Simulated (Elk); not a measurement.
# Electronic structure of magnetic TbCuGe

How do the spin channels of TbCuGe fill?

Main program and level: Elk 11.2.3 (patched build); PBE with U = 6.00 eV on Tb f; all-electron APW+lo, Dirac cores, scalar-relativistic bands.

**1. The starting structure**

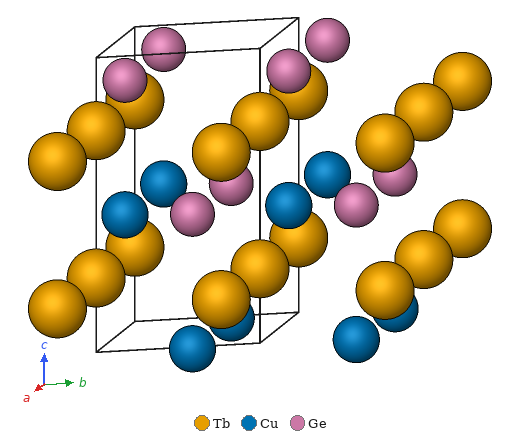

The starting structure, seen slightly off an axis (terbium orange, copper blue, germanium pink). 2×2×1 cells are drawn. Some periodic images of atoms are drawn too.

The cell comes from a database of computed structures and need not be the stable phase.

**2. The magnetic state**

Bands and densities of states are read from a converged potential, so the magnetic state comes first.

This is the lowest of the starts that converged (antiferro +-).

Moments are seeded by fields in the spheres (the last three columns under atoms), set against the wanted direction and reduced each loop.

File elk.in:

```
tasks
  0

xctype
  20

rgkmax
  7.0

nempty
  8

swidth
  0.001837

reducebf
  0.6

epsengy
  1e-05

maxscl
  100

lmaxi
  3

spinpol
  .true.

sppath
  './'

avec
  7.97406811642 0.00000000000 0.00000000000
  -3.98703405821 6.90574556029 0.00000000000
  0.00000000000 0.00000000000 13.96236647718

atoms
  3
  'Tb.in'
  2
  0.0000000000 0.0000000000 0.7521788300   0.000000 0.000000 -0.500000
  0.0000000000 0.0000000000 0.2521788300   0.000000 0.000000 0.500000
  'Cu.in'
  2
  0.6666666700 0.3333333300 0.5259931400   0.000000 0.000000 0.000000
  0.3333333300 0.6666666700 0.0259931400   0.000000 0.000000 0.000000
  'Ge.in'
  2
  0.3333333300 0.6666666700 0.4823270300   0.000000 0.000000 0.000000
  0.6666666700 0.3333333300 0.9823270300   0.000000 0.000000 0.000000

ngridk
  12 12 6

dft+u
  1 1
  1 3 0.220496 0.000000
```

On the command line:

```sh
> OMP_NUM_THREADS=8 elk
```

Numbers of over 12 decimals in the logs are rounded to 6 here.

Log:

```text
Warning(init1): few empty states an atom for a second variation :    8.000000000
 they are its basis, with spin, DFT+U, afieldc (12 by default), in Hartree-Fock and RDMFT; 30 and more for pressures
Warning(gndstate): core states of species 2 leak from the muffin-tin :   0.2794533487E-03
Warning(gndstate): core states of species 3 leak from the muffin-tin :   0.6054208318E-03
Warning(gndstate): forces or DFT+U at lmaxo under 8 : 6
  [figures from our tests cut]: type lmaxo 8 and lmaxapw 10

--- INFO.OUT ---
┌─────────────────────────┐
│ Elk code version 11.2.3 │
└─────────────────────────┘

All units are atomic (Hartree, Bohr, etc.)

┌─────────────────────────────────────────────────┐
│ Ground-state run starting from atomic densities │
└─────────────────────────────────────────────────┘

Lattice vectors :
   7.974068116       0.000000000       0.000000000
  -3.987034058       6.905745560       0.000000000
   0.000000000       0.000000000       13.96236648

Species : 1 (Tb)
 parameters loaded from : Tb.in
 name : terbium
 nuclear charge    :   -65.00000000
 electronic charge :    65.00000000
 atomic mass :    289703.1725
 muffin-tin radius :    2.800000000
 number of radial points in muffin-tin :   1393
 inner part over the whole radius :   0.9970743041E-02
 number on inner part of muffin-tin    :    998
 approximate nuclear radius :   0.9652345198E-04
 number of mesh points to nuclear radius :    512
 atomic positions (lattice), magnetic fields (Cartesian) :
  1 :   0.00000000  0.00000000  0.00000000    0.00000000  0.00000000 -0.50000000
  2 :   0.00000000  0.00000000  0.50000000    0.00000000  0.00000000  0.50000000

Species : 2 (Cu)
 parameters loaded from : Cu.in
 name : copper
 nuclear charge    :   -29.00000000
 electronic charge :    29.00000000
 atomic mass :    115837.2717
 muffin-tin radius :    2.297012387
 number of radial points in muffin-tin :    993
 inner part over the whole radius :   0.9864895178E-02
 number on inner part of muffin-tin    :    700
 approximate nuclear radius :   0.7406004541E-04
 number of mesh points to nuclear radius :    337
 atomic positions (lattice), magnetic fields (Cartesian) :
  1 :   0.66666667  0.33333333  0.77381431    0.00000000  0.00000000  0.00000000
  2 :   0.33333333  0.66666667  0.27381431    0.00000000  0.00000000  0.00000000

Species : 3 (Ge)
 parameters loaded from : Ge.in
 name : germanium
 nuclear charge    :   -32.00000000
 electronic charge :    32.00000000
 atomic mass :    132414.6196
 muffin-tin radius :    2.297012387
 number of radial points in muffin-tin :    993
 inner part over the whole radius :   0.9877480862E-02
 number on inner part of muffin-tin    :    701
 approximate nuclear radius :   0.7637961215E-04
 number of mesh points to nuclear radius :    341
 atomic positions (lattice), magnetic fields (Cartesian) :
  1 :   0.33333333  0.66666667  0.73014820    0.00000000  0.00000000  0.00000000
  2 :   0.66666667  0.33333333  0.23014820    0.00000000  0.00000000  0.00000000

Total number of atoms per unit cell :    6
Total muffin-tin volume :    386.9712989
 ratio of muffin-tin to unit cell volume :   0.5033026398

Spin treatment :
 spin-polarised
 global magnetic field (Cartesian) :    0.000000000       0.000000000       0.000000000
 collinear magnetisation in z-direction

Number of Bravais lattice symmetries :   24
Number of crystal symmetries         :   12
Crystal has no inversion symmetry
Complex Hermitian eigensolver will be used

k-point grid :     12    12     6
k-point offset :    0.000000000       0.000000000       0.000000000
k-point set is reduced with full crystal symmetry group
Total number of k-points :      114

Muffin-tin radius times maximum |G+k| :    7.000000000
 using average radius
Maximum |G+k| for APW functions       :    2.840131138
Maximum (1/2)|G+k|²                   :    4.033172442
Maximum |G| for potential and density :    12.00000000
Constant for pseudocharge density :    8
 order of it for each species :   15  15  15
 order of it for pair densities of each species (exact exchange by exxq0 0: 15) :   13   8   8
Radial integration step length :    1

G-vector grid sizes :     32    32    54
Number of G-vectors :    22481

Maximum angular momentum used for
 APW functions            :    8
 outer part of muffin-tin :    6
 inner part of muffin-tin :    3

Number of empty states         :     48
Total number of valence states :    198
Total number of core states    :    152

Third-order local-orbitals added for an l without core states : T
Total number of local-orbitals :    152

Exchange-correlation functional :     20     0     0
 Perdew-Burke-Ernzerhof, Phys. Rev. Lett. 77, 3865 (1996)
 gradient requirement :    1
 generalised gradient approximation (GGA)

DFT+U calculation
 fully localised limit (FLL)
 see Phys. Rev. B 52, R5467 (1995)
 species : 1 (Tb), l = 3, U =   0.22049600, J =   0.00000000

Smearing type :    3
 Fermi-Dirac
Smearing width :   0.1837000000E-02
Effective electronic temperature (K) :    580.0787206

Mixing type :    3
 Broyden mixing, J. Phys. A: Math. Gen. 17, L317 (1984)

Kohn-Sham potential initialised from atomic data

┌──────────────────────────────┐
│ Self-consistent loop started │
└──────────────────────────────┘

┌─────────────────┐
│ Loop number : 1 │
└─────────────────┘

Energies :
 Fermi                       :     0.230560
 sum of occupied eigenvalues :     -18716.554190823
 electron kinetic            :      33184.682358555
 core electron kinetic       :      32111.990011426
 Coulomb                     :     -63325.572267190
 Coulomb potential           :     -51083.670727509
 nuclear-nuclear             :     -3260.8891286174
 electron-nuclear            :     -69122.227265031
 Hartree                     :      9057.5441264581
 Madelung                    :     -37783.736903435
 xc potential                :     -816.45838469783
 xc effective B-field        :     -1.208669
 external B-field            :      0.000000
 exchange                    :     -789.09347613547
 correlation                 :     -13.350600093793
 DFT+U                       :      1.405440
 electron entropic           :    -0.14794575713468E-02
 total energy                :     -30941.930024048
 (external B-field energy excluded from total)

Density of states at Fermi energy :    128.7728996
 (states/Hartree/unit cell)

Estimated indirect band gap :   0.4407184268E-03
 from k-point 71 to k-point 85
Estimated direct band gap   :   0.1054969301E-02
 at k-point 49

Charges :
 core                        :    152.0000000
 valence                     :    100.0000000
 interstitial                :    11.10937061
 muffin-tins (core leakage)
  species : 1 (Tb)
   atom 1                    :    61.92292401     (  0.8595027921E-05)
   atom 2                    :    61.92292401     (  0.8595027921E-05)
  species : 2 (Cu)
   atom 1                    :    27.67525212     (  0.3151544712E-03)
   atom 2                    :    27.67525212     (  0.3151544712E-03)
  species : 3 (Ge)
   atom 1                    :    30.84713857     (  0.6209357499E-03)
   atom 2                    :    30.84713857     (  0.6209357499E-03)
 total in muffin-tins        :    240.8906294
 total calculated charge     :    251.9967854
 total charge                :    252.0000000
 error                       :   0.3214629792E-02

Moments :
 interstitial                :  -0.9888912018E-16
 muffin-tins
  species : 1 (Tb)
   atom 1                    :    6.778156023
   atom 2                    :   -6.778156023
  species : 2 (Cu)
   atom 1                    :  -0.6989300689E-02
   atom 2                    :   0.6989300689E-02
  species : 3 (Ge)
   atom 1                    :  -0.9167119059E-03
   atom 2                    :   0.9167119059E-03
 total in muffin-tins        :   0.3552713679E-14
 total moment                :   0.3453824559E-14

[... earlier loops left out ...]

┌──────────────────┐
│ Loop number : 27 │
└──────────────────┘

Energies :
 Fermi                       :     0.284599
 sum of occupied eigenvalues :     -18727.881161835
 electron kinetic            :      33286.466065145
 core electron kinetic       :      32117.208772891
 Coulomb                     :     -63425.068383004
 Coulomb potential           :     -50957.981224484
 nuclear-nuclear             :     -3260.8891286174
 electron-nuclear            :     -69446.565762589
 Hartree                     :      9282.3865082027
 Madelung                    :     -37946.077770762
 xc potential                :     -1055.2737744088
 xc effective B-field        :     -1.092228
 external B-field            :      0.000000
 exchange                    :     -796.25832496547
 correlation                 :     -13.421177593743
 DFT+U                       :      1.751470
 electron entropic           :    -0.33929522065520E-03
 total energy                :     -30946.530690173
 (external B-field energy excluded from total)

Density of states at Fermi energy :    28.98155252
 (states/Hartree/unit cell)

Estimated indirect band gap :   0.4950313973E-04
 from k-point 24 to k-point 100
Estimated direct band gap   :   0.3580624227E-03
 at k-point 24

Charges :
 core                        :    152.0000000
 valence                     :    100.0000000
 interstitial                :    8.913004552
 muffin-tins (core leakage)
  species : 1 (Tb)
   atom 1                    :    63.08381195     (  0.6338135911E-05)
   atom 2                    :    63.08381195     (  0.6338135911E-05)
  species : 2 (Cu)
   atom 1                    :    28.05871792     (  0.2794533487E-03)
   atom 2                    :    28.05871792     (  0.2794533487E-03)
  species : 3 (Ge)
   atom 1                    :    30.40096785     (  0.6054208318E-03)
   atom 2                    :    30.40096785     (  0.6054208318E-03)
 total in muffin-tins        :    243.0869954
 total calculated charge     :    251.9972993
 total charge                :    252.0000000
 error                       :   0.2700721258E-02

Moments :
 interstitial                :  -0.2029696671E-15
 muffin-tins
  species : 1 (Tb)
   atom 1                    :    6.098811052
   atom 2                    :   -6.098811052
  species : 2 (Cu)
   atom 1                    :   0.6015577020E-02
   atom 2                    :  -0.6015577020E-02
  species : 3 (Ge)
   atom 1                    :   0.8460366313E-04
   atom 2                    :  -0.8460366313E-04
 total in muffin-tins        :   0.8900080109E-15
 total moment                :   0.6870383438E-15

┌──────────────────────────────┐
│ Self-consistent loop stopped │
└──────────────────────────────┘

Warning : core states of species 2 leak from the muffin-tin :   0.2794533487E-03

Warning : core states of species 3 leak from the muffin-tin :   0.6054208318E-03

Warning : forces or DFT+U at lmaxo under 8 : 6

Wrote STATE.OUT
```

The job ended after 23 min (8 threads of Arm Neoverse V2, shared host; peak memory 1.5 GiB; 2.6 h of CPU time).

Spin moment in the muffin-tin sphere by atom:

```csv
atom,spin moment in the muffin-tin sphere (μB)
Tb1,6.10
Tb2,-6.10
Cu3,0.01
Cu4,-0.01
Ge5,0.00
Ge6,0.00
```

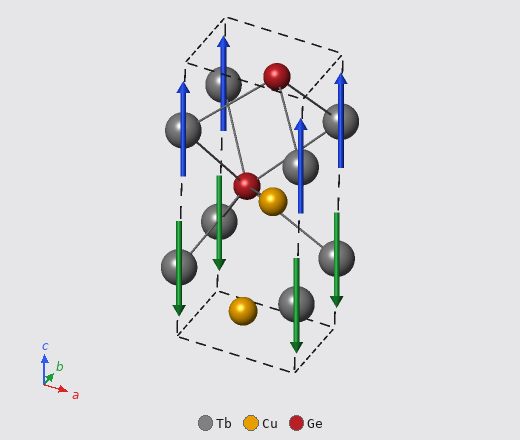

Spin moment in the muffin-tin sphere as arrows, the longest 6.10 μB. Up and down stand for the sign. Arrows give size and sign along the axis of quantisation, drawn up and down the page. The two directions have two colours. Bonds to atoms that aren't drawn are left out. Some periodic images of atoms are drawn too.

Numbers from this step:

- density of states at the Fermi level: 1.065 states/eV/cell
- moment between the spheres: 0 μB
- magnetization: 0 μB
- final state: antiferromagnetic

**3. Levels along a path and on the mesh**

The potential is kept. Point names follow a standard table for this cell's lattice and can differ from other conventions. The density of states is interpolated from the levels on the mesh (so its value at the Fermi level can differ from the smeared one of the ground-state run), and the bands are solved anew along a path of special points.

elk.in: that of step 2 with these lines changed.

```diff
@@ -1,3 +1,5 @@
 tasks
-  0
+  10
+  20
+  15
 
@@ -42,4 +44,4 @@
   2
-  0.0000000000 0.0000000000 0.7521788300   0.000000 0.000000 -0.500000
-  0.0000000000 0.0000000000 0.2521788300   0.000000 0.000000 0.500000
+  0.0000000000 0.0000000000 0.7521788300   0.000000 0.000000 -0.000500
+  0.0000000000 0.0000000000 0.2521788300   0.000000 0.000000 0.000500
   'Cu.in'
@@ -59 +61,15 @@
   1 3 0.220496 0.000000
+
+wplot
+  300 60 1
+  -0.35000 0.25000
+
+plot1d
+  7 84
+  0.00000000 0.00000000 0.00000000
+  0.50000000 0.00000000 0.00000000
+  0.33333333 0.33333333 0.00000000
+  0.00000000 0.00000000 0.00000000
+  0.00000000 0.00000000 0.50000000
+  0.50000000 0.00000000 0.50000000
+  0.33333333 0.33333333 0.50000000
```

On the command line:

```sh
> OMP_NUM_THREADS=8 elk
```

Log:

```text
┌─────────────────────────────────┐
│ Elk code version 11.2.3 started │
└─────────────────────────────────┘

Info(readinput): the functional depends on the density's gradient
 muffin-tin radial points multiplied by    2.00000
 (not where nrmtscf is given)

┌───────────────────┐
│ Current task : 10 │
└───────────────────┘
Info(checkmt): changed muffin-tin radius of species 2 (Cu) from   2.4000 to   2.2970
Info(checkmt): changed muffin-tin radius of species 3 (Ge) from   2.4000 to   2.2970

Info(findsymcrys): atomic basis shift (lattice) :
   0.000000000       0.000000000      0.2478211700
See GEOMETRY.OUT for new atomic positions

Info(writedos):
 Total density of states written to TDOS.OUT

 Partial density of states written to PDOS_Sss_Aaaaa.OUT
 for all species and atoms

 Spin-quantisation axis :    0.000000000       0.000000000       1.000000000

 Eigenvalues of a random matrix symmetrised with the site
 symmetries in the Yₗₘ basis written to ELMIREP.OUT for all
 species and atoms. Degenerate eigenvalues correspond to
 irreducible representations of each site symmetry group

 Interstitial density of states written to IDOS.OUT

 Fermi energy is at zero in plots

 DOS units are states/Hartree/unit cell

┌───────────────────┐
│ Current task : 20 │
└───────────────────┘

Info(bandstr):
 Band structure plot written to BAND.OUT

 Fermi energy is at zero in plot

 Vertex location lines written to BANDLINES.OUT

┌───────────────────┐
│ Current task : 15 │
└───────────────────┘

Warning(init1): few empty states an atom for a second variation :    8.000000000
 they are its basis, with spin, DFT+U, afieldc (12 by default), in Hartree-Fock and RDMFT; 30 and more for pressures

Info(writelsj):
 muffin-tin L, S and J expectation values written to LSJ.OUT

┌──────────────────┐
│ Elk code stopped │
└──────────────────┘
```

Elapsed: 4.2 min, on 8 threads; peak memory 1.9 GiB; 21 min of CPU time.

Electronic bands along the path, in eV, zero at the Fermi level; # counts the bands kept:

```csv
point,up #21,up #22,up #23,up #24,down #21,down #22,down #23,down #24
Γ,-0.02,0.61,0.88,0.88,-0.02,0.61,0.88,0.88
M,-1.55,-1.42,-0.92,-0.15,-1.55,-1.42,-0.92,-0.15
K,-1.82,-1.33,-1.31,1.38,-1.82,-1.33,-1.31,1.34
Γ,-0.02,0.61,0.88,0.88,-0.02,0.61,0.88,0.88
A,-0.34,-0.08,-0.08,0.94,-0.34,-0.08,-0.08,0.94
L,-1.63,-0.97,-0.93,0.17,-1.63,-0.98,-0.93,0.18
H,-2.71,-0.90,-0.88,0.43,-2.71,-0.90,-0.88,0.43
```

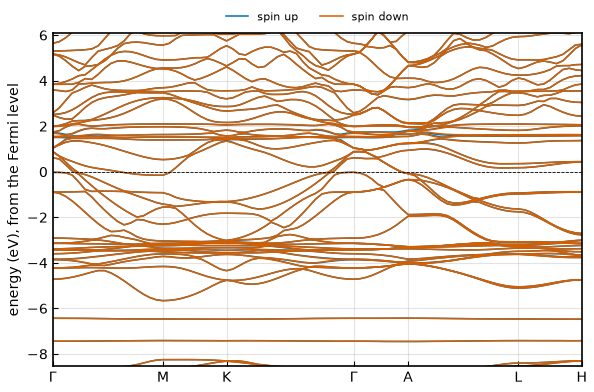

Electronic bands along the path; the two colours are the two spins.

The density of states has structure finer than the step of the table below, so its rows give means over 1 eV, whole bins alone (the curve runs from -9.52 to 6.75 eV). Peaks (eV: height): up -9.3: 12.2, -8.7: 10.1, -3.2: 17.3, 1.6: 11.9; down -9.3: 12.2, -8.7: 10.2, -3.2: 17.3, 1.6: 11.8; Tb1 f up -9.3: 11.5, -8.7: 8.27, -7.4: 6.06, -6.4: 6.06; Tb1 f down -3.4: 2.92, 1.6: 10.5, 2.0: 6.40, 3.5: 3.36; Cu3 d up -3.2: 7.26.

Table of density of states by energy, zero at the Fermi level; means over each step; 7 of 8 lines; values in states/eV/cell:

```csv
energy (eV),up,down,Tb1 f up,Tb1 f down,Cu3 d up,Cu3 d down,Ge5 p up
-9,5.12,5.12,3.75,0.00119,0.0209,0.0196,0.00215
-8,0.774,0.771,0.336,5.8e-4,0.00771,0.00825,4.7e-4
-7,1.22,1.22,1.20,0,4.4e-4,2.5e-4,1.2e-4
-6,0.704,0.704,0.683,0,8.0e-4,5.9e-4,0.00125
-5,1.24,1.24,0.00285,0.00194,0.0995,0.0994,0.0932
-4,4.41,4.41,0.00644,0.290,1.31,1.35,0.158
-3,7.07,7.07,0.00736,0.703,2.66,2.62,0.0440
-2,1.78,1.78,0.00392,0.0138,0.238,0.246,0.128
-1,2.23,2.23,0.00614,0.0194,0.207,0.200,0.202
0,1.05,1.05,0.00258,0.0237,0.0565,0.0612,0.0387
1,2.37,2.36,0.00321,1.16,0.0454,0.0459,0.0307
2,4.71,4.72,0.00531,3.51,0.0447,0.0440,0.0342
3,2.90,2.90,0.0125,0.572,0.0617,0.0506,0.0637
4,2.79,2.79,0.0115,0.584,0.0420,0.0435,0.0557
5,2.20,2.20,0.0113,0.0449,0.0298,0.0351,0.0652
6,1.92,1.92,0.0124,0.0309,0.0323,0.0325,0.0841
```

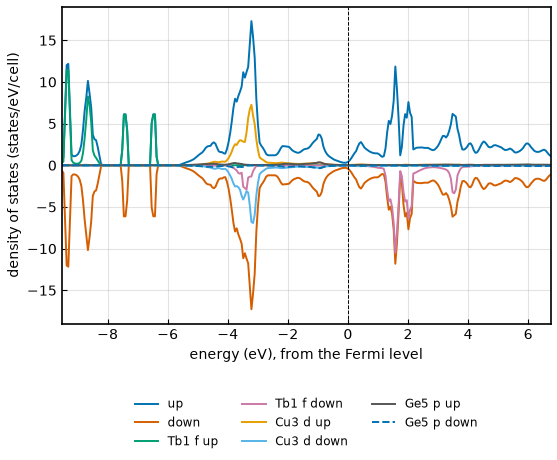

Density of states, plotted against energy. Down spins are drawn negative.

**4. Results**

```json
{
  "state": "antiferromagnetic",
  "largest moment": "6.10 μB"
}
```

**Reading.** Right at the Fermi level (the table gives means over its steps) the density of states is 0.40 states/eV a cell for spin up and 0.40 for spin down. Within the window shown, the centres of the Tb1 f states of the two spins lie 9.4 eV apart, a rough measure of the splitting of the spins, to which the U adds. The state is the lowest of the starts that converged. These are Kohn–Sham levels without spin–orbit coupling. Open f shells have many stationary orbital fillings, so the state need not be the lowest, and spin-only moments miss the orbital part.

[Logs and program files are shortened in this print: banners, set-up blocks, solver, clock and traceback lines can be left out without a mark of their own.]

[Logs are printed without paths, hosts, clocks, repeated set-up lines and the standing remarks that a program may print on its own settings, such as how far it seeks lower states.]

[Hosts, paths, dates, database ids (printed as entryN), source tags and the programs' standing remarks are cut or masked in the printed files.]

[Where a cell is said to come from a database of computed structures, the database is the Materials Project.]
